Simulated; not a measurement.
# Molecular dynamics of CH$_{5}$ClGeOS (part 1 of 2)

System: CH$_{5}$ClGeOS, SMILES O[CH](Cl)[GeH2][SH].
Method: RKS revPBE-d3bj/def2-SVP.

The geometry comes from this level: PBE0-D4/def2-TZVP. Figures and captions count atoms from 1; the log counts them from 0 in places.

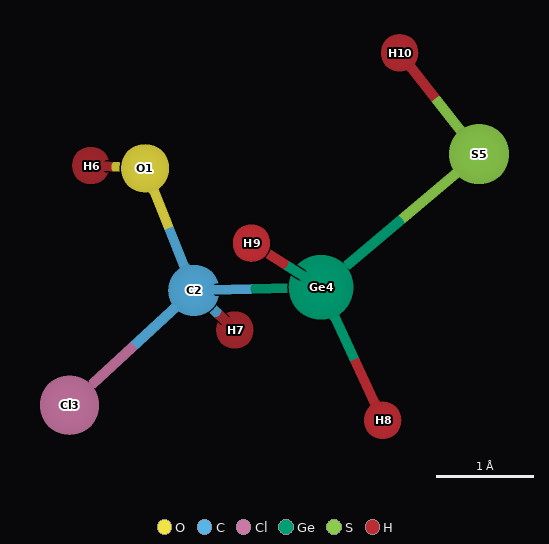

Figure 1. The structure as given in the input (ball-and-stick view, seen at a tilt; atoms are numbered from 1 in the order of the input). Sticks mark near contacts.

## Summary

```csv
quantity,value
outcome,finished
mean temperature over the second half,274 K
trajectory,"20 steps, 20 fs"
ensemble,nve
temperature in the input,500 K
time step,1 fs
potential energy (last step),−83016.0094 eV
mean-field energy (last step),−83015.3759 eV
dispersion energy (last step),−0.6335 eV
SCF solution under orbital rotations (last step),stable
largest force (length of the vector) (last step),2.526 eV/Å
dipole moment (last step),1.66 D
hardware,"4 threads of Arm Neoverse V2, 23 GiB of memory available, shared host"
wall time,26 s (CPU time 98 s)
peak memory,0.19 GiB
```

## Notes

So short a trajectory is not equilibrated.

## Input
```yaml
crystal:
  periodic: [false, false, false]
  atoms:
    - {symbol: O, position_ang: [1.327053, 0.773971, 0.575238]}
    - {symbol: C, position_ang: [0.103340, 0.255194, 0.933421]}
    - {symbol: Cl, position_ang: [0.231110, -0.867110, 2.358327]}
    - {symbol: Ge, position_ang: [-0.601416, -0.801799, -0.584899]}
    - {symbol: S, position_ang: [-0.852842, 0.552241, -2.325907]}
    - {symbol: H, position_ang: [1.637275, 1.378977, 1.257973]}
    - {symbol: H, position_ang: [-0.605720, 1.019999, 1.258023]}
    - {symbol: H, position_ang: [-1.999993, -1.325851, -0.245003]}
    - {symbol: H, position_ang: [0.397333, -1.928567, -0.875688]}
    - {symbol: H, position_ang: [0.447160, 0.891744, -2.348585]}
basis:
  gaussian: {orbitals: def2-SVP}
hamiltonian: {xc: {name: revPBE}, dispersion: d3bj}
md: {timestep: 1 fs, n_steps: 20, ensemble: nve, temperature: 500, initial_velocities: maxwell_boltzmann, seed: 43}
```

Launch command:
```bash
dft run in.yaml --threads 4 --pin off --events-out ev --progress --plain --max-ram 10444MiB
```

## Output
```
Functional definition: revPBE
  name "revPBE"
  cite "Zhang & Yang, Phys. Rev. Lett. 80, 890 (1998) doi:10.1103/PhysRevLett.80.890"
  cite "Perdew, Burke & Ernzerhof, Phys. Rev. Lett. 77, 3865 (1996) doi:10.1103/PhysRevLett.77.3865"
  parameter kappa = 1.245
  parameter beta = 0.06672455060314922
  exchange = pbe_x(kappa = kappa, mu = beta*pi^2/3)
  correlation = pbe_c(beta = beta)
1342 factors; their error is unknown
mean field evaluation 1: about -83010.6553 eV, gradient 5.2e1 eV
mean field evaluation 2: about -82997.3883 eV, gradient 9.5e1 eV
mean field evaluation 4: about -83015.6972 eV, gradient 5.5e0 eV
mean field evaluation 8: about -83015.7531 eV, gradient 1.3e-1 eV
mean field evaluation 16: about -83015.6728 eV, gradient 2.3e-4 eV
mean field -83015.67276731 eV, -3050.7697041548 hartree, gradient 5.4e-5 eV, S^2 0.000000; 0 other end points of the search recorded, 0 dependent functions left out
the calculation of the forces begins
reference -83015.67281037 eV, -3050.7697057370 hartree; 42, 42 occupied and 79, 79 virtual orbitals, 1342 factors
md step     0: t =     0.00 fs  T =   500.0 K  F+E_penalty+E_count = -83016.30264542 eV  E_kin = 0.517040 eV  conserved = -83015.78560543 eV  (28 SCF iters)
these checks for a lower state are left out or cut short: starts, cluster_reference, orbital_swaps, neighbouring_geometries, increment
1342 factors; their error is unknown
mean field -83015.64710358 eV, -3050.7687610298 hartree, gradient 1.1e-5 eV, S^2 0.000000; 0 other end points of the search recorded, 0 dependent functions left out
[... from here on the field's lines of each further geometry are left out, up to the last ...]
md step     1: t =     1.00 fs  T =   475.5 K  F+E_penalty+E_count = -83016.27717190 eV  E_kin = 0.491661 eV  conserved = -83015.78551050 eV  (29 SCF iters, 3 dispersion substeps)
md step     2: t =     2.00 fs  T =   428.1 K  F+E_penalty+E_count = -83016.22759106 eV  E_kin = 0.442716 eV  conserved = -83015.78487535 eV  (29 SCF iters, 3 dispersion substeps)
md step     3: t =     3.00 fs  T =   369.0 K  F+E_penalty+E_count = -83016.16536450 eV  E_kin = 0.381543 eV  conserved = -83015.78382185 eV  (28 SCF iters, 3 dispersion substeps)
md step     4: t =     4.00 fs  T =   314.1 K  F+E_penalty+E_count = -83016.10775431 eV  E_kin = 0.324797 eV  conserved = -83015.78295723 eV  (28 SCF iters, 3 dispersion substeps)
md step     5: t =     5.00 fs  T =   276.1 K  F+E_penalty+E_count = -83016.06845057 eV  E_kin = 0.285524 eV  conserved = -83015.78292623 eV  (29 SCF iters, 3 dispersion substeps)
md step     6: t =     6.00 fs  T =   254.9 K  F+E_penalty+E_count = -83016.04747744 eV  E_kin = 0.263557 eV  conserved = -83015.78392033 eV  (28 SCF iters, 3 dispersion substeps)
md step     7: t =     7.00 fs  T =   236.4 K  F+E_penalty+E_count = -83016.02946015 eV  E_kin = 0.244493 eV  conserved = -83015.78496668 eV  (28 SCF iters, 3 dispersion substeps)
md step     8: t =     8.00 fs  T =   209.3 K  F+E_penalty+E_count = -83016.00040454 eV  E_kin = 0.216383 eV  conserved = -83015.78402183 eV  (28 SCF iters, 3 dispersion substeps)
md step     9: t =     9.00 fs  T =   188.8 K  F+E_penalty+E_count = -83015.97649358 eV  E_kin = 0.195192 eV  conserved = -83015.78130195 eV  (28 SCF iters, 3 dispersion substeps)
md step    10: t =    10.00 fs  T =   207.6 K  F+E_penalty+E_count = -83015.99600413 eV  E_kin = 0.214679 eV  conserved = -83015.78132489 eV  (28 SCF iters, 3 dispersion substeps)
md step    11: t =    11.00 fs  T =   263.1 K  F+E_penalty+E_count = -83016.05712431 eV  E_kin = 0.272049 eV  conserved = -83015.78507576 eV  (28 SCF iters, 3 dispersion substeps)
md step    12: t =    12.00 fs  T =   308.8 K  F+E_penalty+E_count = -83016.10667331 eV  E_kin = 0.319341 eV  conserved = -83015.78733227 eV  (28 SCF iters, 3 dispersion substeps)
md step    13: t =    13.00 fs  T =   314.0 K  F+E_penalty+E_count = -83016.11073413 eV  E_kin = 0.324716 eV  conserved = -83015.78601779 eV  (29 SCF iters, 3 dispersion substeps)
md step    14: t =    14.00 fs  T =   293.5 K  F+E_penalty+E_count = -83016.08711969 eV  E_kin = 0.303452 eV  conserved = -83015.78366753 eV  (29 SCF iters, 3 dispersion substeps)
md step    15: t =    15.00 fs  T =   278.6 K  F+E_penalty+E_count = -83016.07085462 eV  E_kin = 0.288066 eV  conserved = -83015.78278820 eV  (29 SCF iters, 3 dispersion substeps)
md step    16: t =    16.00 fs  T =   282.5 K  F+E_penalty+E_count = -83016.07581378 eV  E_kin = 0.292135 eV  conserved = -83015.78367911 eV  (29 SCF iters, 3 dispersion substeps)
md step    17: t =    17.00 fs  T =   293.7 K  F+E_penalty+E_count = -83016.08878384 eV  E_kin = 0.303744 eV  conserved = -83015.78503999 eV  (29 SCF iters, 3 dispersion substeps)
md step    18: t =    18.00 fs  T =   292.3 K  F+E_penalty+E_count = -83016.08819174 eV  E_kin = 0.302312 eV  conserved = -83015.78588006 eV  (29 SCF iters, 3 dispersion substeps)
md step    19: t =    19.00 fs  T =   265.7 K  F+E_penalty+E_count = -83016.06050887 eV  E_kin = 0.274719 eV  conserved = -83015.78578969 eV  (28 SCF iters, 3 dispersion substeps)
the calculation of the forces begins
reference -83015.37594730 eV, -3050.7587962205 hartree; 42, 42 occupied and 79, 79 virtual orbitals, 1342 factors
1342 factors; their error is unknown
mean field evaluation 192: about -83015.3759 eV, gradient 2.0e-2 eV
mean field -83015.37590424 eV, -3050.7587946380 hartree, gradient 1.1e-5 eV, S^2 0.000000; 1 other end points of the search recorded, 0 dependent functions left out
the calculation of the forces begins
reference -83015.37594730 eV, -3050.7587962205 hartree; 42, 42 occupied and 79, 79 virtual orbitals, 1342 factors
md step    20: t =    20.00 fs  T =   218.1 K  F+E_penalty+E_count = -83016.00936601 eV  E_kin = 0.225522 eV  conserved = -83015.78384409 eV  (28 SCF iters, 3 dispersion substeps)
```

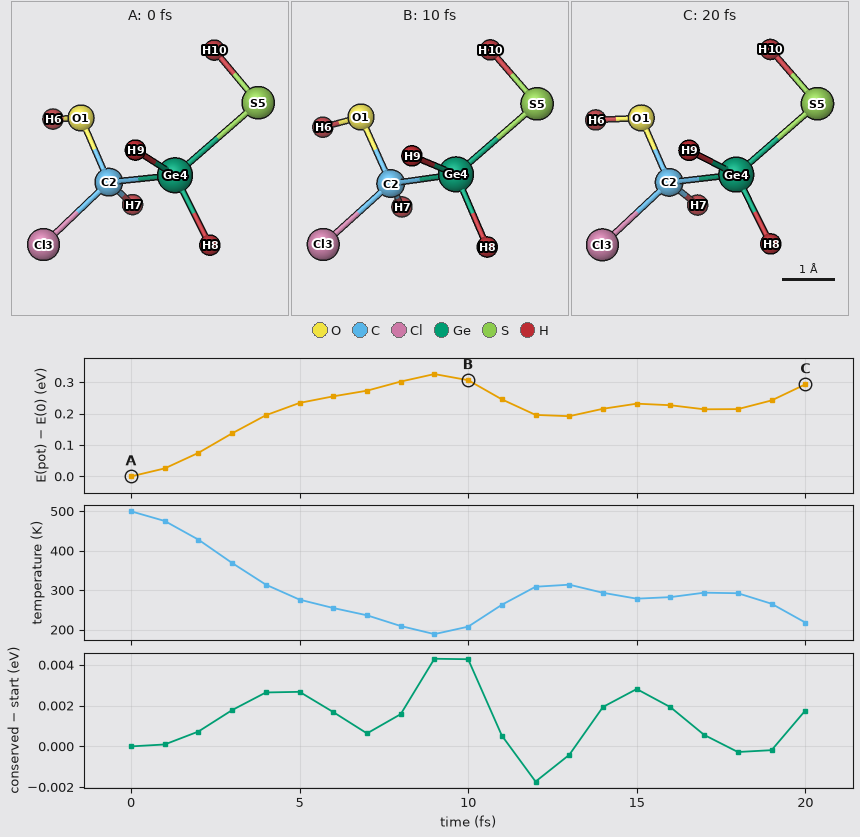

Figure 2. Frames of the molecular dynamics (ball-and-stick, seen at a tilt) above the curves, on which the letters mark them. The trajectory kept here has 21 frames over 20 fs. The temperature starts at 500 K, ranges from 189 to 500 K and averages 274 K over the second half. The potential energy ends 0.293 eV above its first value. The conserved quantity stays within 0.006 eV. After an unweighted best fit of the last frame on the first, the root-mean-square displacement is 0.17 Å, and H6 has moved furthest (0.38 Å).

```
Total energy: -83016.00940907 eV, -3050.7820755111 hartree
Atom 0 at     1.315478     0.807201     0.585876 Å, force     0.310717     0.303654    -0.391168 eV/Å
Atom 1 at     0.081269     0.356440     0.974510 Å, force     0.261122    -2.300683    -1.009712 eV/Å
Atom 2 at     0.246975    -0.923771     2.355251 Å, force    -0.249916     0.583097    -0.171207 eV/Å
Atom 3 at    -0.609313    -0.756894    -0.591467 Å, force     0.524591    -0.678022     1.655265 eV/Å
Atom 4 at    -0.848855     0.471365    -2.332844 Å, force     0.688745     1.103472    -1.366643 eV/Å
Atom 5 at     1.888670     0.979441     1.350507 Å, force    -0.026139     0.262830     0.377818 eV/Å
Atom 6 at    -0.695883     1.061593     1.208715 Å, force    -0.470838     1.101935     1.035603 eV/Å
Atom 7 at    -1.987672    -1.343269    -0.279638 Å, force    -0.301122    -0.113645     0.079994 eV/Å
Atom 8 at     0.483584    -1.834104    -0.735646 Å, force     0.060180    -0.177667    -0.153402 eV/Å
Atom 9 at     0.518271     0.768268    -2.353590 Å, force    -0.797341    -0.084972    -0.056547 eV/Å
Dipole moment:     0.212489     0.237158     0.134474 e Å
```

## Trajectory as extended XYZ (Å, eV, eV/Å), 21 frames, from step=0 to step=20
```
10
Properties=species:S:1:pos:R:3:forces:R:3 step=0 time_fs=0.0 energy=-83016.30265 temperature=500.0
O     1.3271    0.7740    0.5752    0.2911  -0.2449  -0.8221
C     0.1033    0.2552    0.9334    0.1726   0.0732  -0.2036
Cl    0.2311   -0.8671    2.3583   -0.0210  -0.5254   0.6165
Ge   -0.6014   -0.8018   -0.5849    0.0251  -0.1458   0.1024
S    -0.8528    0.5522   -2.3259   -0.5582   0.1613  -0.3824
H     1.6373    1.3790    1.2580    0.1557   0.4244   0.5074
H    -0.6057    1.0200    1.2580   -0.4824   0.4289   0.1606
H    -2.0000   -1.3259   -0.2450   -0.2352  -0.0870   0.0453
H     0.3973   -1.9286   -0.8757    0.1710  -0.2099  -0.0415
H     0.4472    0.8917   -2.3486    0.4812   0.1252   0.0174
10
Properties=species:S:1:pos:R:3:forces:R:3 step=1 time_fs=1.0 energy=-83016.27717 temperature=475.5
O     1.3284    0.7769    0.5752    0.0812  -0.3758  -0.8139
C     0.0963    0.2523    0.9307    0.1576   0.8183   0.2561
Cl    0.2318   -0.8683    2.3571    0.0096  -0.6327   0.6061
Ge   -0.6015   -0.7983   -0.5862   -0.0163  -0.1549   0.1484
S    -0.8519    0.5466   -2.3236   -0.9268   0.1162  -0.4570
H     1.6411    1.3527    1.2817    0.1799   0.4043   0.4933
H    -0.5860    1.0427    1.3130   -0.2304  -0.0736  -0.2409
H    -1.9837   -1.3425   -0.2454   -0.3816  -0.0925   0.0719
H     0.3835   -1.9337   -0.8613    0.2769  -0.2382  -0.0662
H     0.4365    0.8764   -2.3467    0.8499   0.2290   0.0021
10
Properties=species:S:1:pos:R:3:forces:R:3 step=2 time_fs=2.0 energy=-83016.22759 temperature=428.1
O     1.3299    0.7796    0.5746    0.0122  -0.2591  -0.4920
C     0.0894    0.2500    0.9282    0.1614   1.5357   0.7596
Cl    0.2325   -0.8697    2.3561    0.0356  -0.7275   0.5874
Ge   -0.6016   -0.7948   -0.5875   -0.0712  -0.2379   0.1926
S    -0.8513    0.5409   -2.3214   -1.0667   0.1334  -0.5373
H     1.6467    1.3303    1.3102    0.0738   0.1523   0.1666
H    -0.5686    1.0646    1.3657   -0.0093  -0.5678  -0.6728
H    -1.9710   -1.3601   -0.2450   -0.4641  -0.0765   0.0835
H     0.3723   -1.9411   -0.8475    0.3398  -0.2233  -0.0792
H     0.4341    0.8633   -2.3448    0.9884   0.2706  -0.0085
10
Properties=species:S:1:pos:R:3:forces:R:3 step=3 time_fs=3.0 energy=-83016.16536 temperature=369.0
O     1.3313    0.7821    0.5737    0.0081  -0.0637  -0.0235
C     0.0826    0.2490    0.9263    0.2671   2.0586   1.1897
Cl    0.2332   -0.8713    2.3553    0.0555  -0.8037   0.5623
Ge   -0.6017   -0.7913   -0.5887   -0.1414  -0.4016   0.2485
S    -0.8509    0.5353   -2.3194   -0.9194   0.2248  -0.6257
H     1.6529    1.3093    1.3402   -0.0797  -0.1536  -0.2997
H    -0.5512    1.0811    1.4120    0.0876  -0.9073  -1.0346
H    -1.9628   -1.3783   -0.2439   -0.4694  -0.0325   0.0759
H     0.3644   -1.9507   -0.8344    0.3540  -0.1598  -0.0805
H     0.4410    0.8528   -2.3430    0.8375   0.2387  -0.0123
10
Properties=species:S:1:pos:R:3:forces:R:3 step=4 time_fs=4.0 energy=-83016.10775 temperature=314.1
O     1.3328    0.7846    0.5728   -0.0175   0.0577   0.3789
C     0.0760    0.2496    0.9253    0.4751   2.3154   1.4649
Cl    0.2340   -0.8731    2.3546    0.0695  -0.8586   0.5341
Ge   -0.6019   -0.7879   -0.5899   -0.2227  -0.6332   0.3278
S    -0.8509    0.5297   -2.3176   -0.5471   0.3714  -0.7209
H     1.6585    1.2869    1.3674   -0.1877  -0.3545  -0.6879
H    -0.5330    1.0890    1.4484    0.0487  -1.0358  -1.2636
H    -1.9591   -1.3969   -0.2420   -0.4018   0.0392   0.0498
H     0.3599   -1.9618   -0.8222    0.3242  -0.0536  -0.0729
H     0.4560    0.8446   -2.3413    0.4593   0.1521  -0.0101
```
